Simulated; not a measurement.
# As on the Zn site in ZnO: how the atoms around it move

As on the Zn site in ZnO, a crystal with space group P6₃mc: charge state +2, in a supercell of 72 atoms whose total spin moment was set to 1 μB. The atoms were relaxed with r²SCAN.

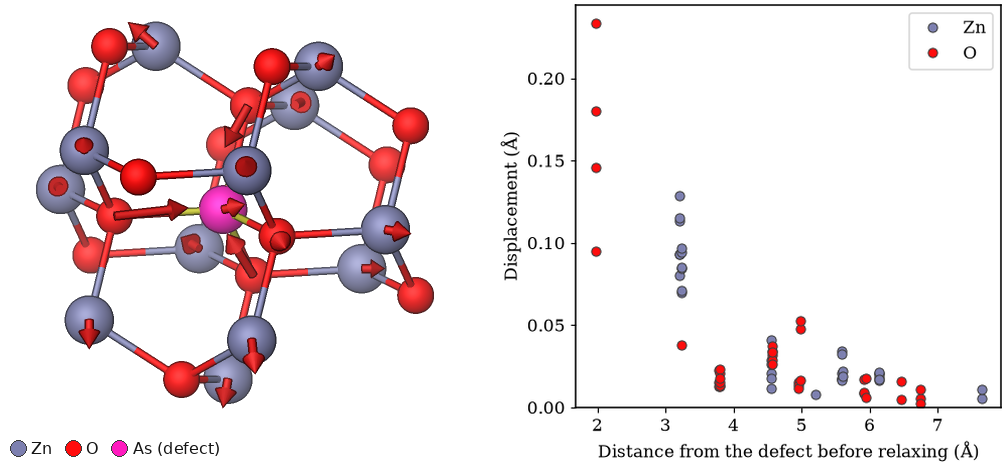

Left: the surroundings of the defect before relaxing, with arrows 6 times as long as the displacements. Right: how far each other atom moves.

The nearest neighbours of the As atom are four O. Some of them move toward it and others away: O from 1.97–1.98 Å to 1.80–2.00 Å. The largest displacement of another atom is 0.23 Å; beyond 4.9 Å, half the shortest distance between a defect and its periodic image, no atom moves by more than 0.06 Å.

Measured cost: 14 min on 4 threads of Arm Neoverse V1, shared host (relaxation of atoms, r2SCAN, spin-polarised, Zn35AsO36, 72 atoms, charge +2, k-mesh 1×1×1, cutoff 500 eV).
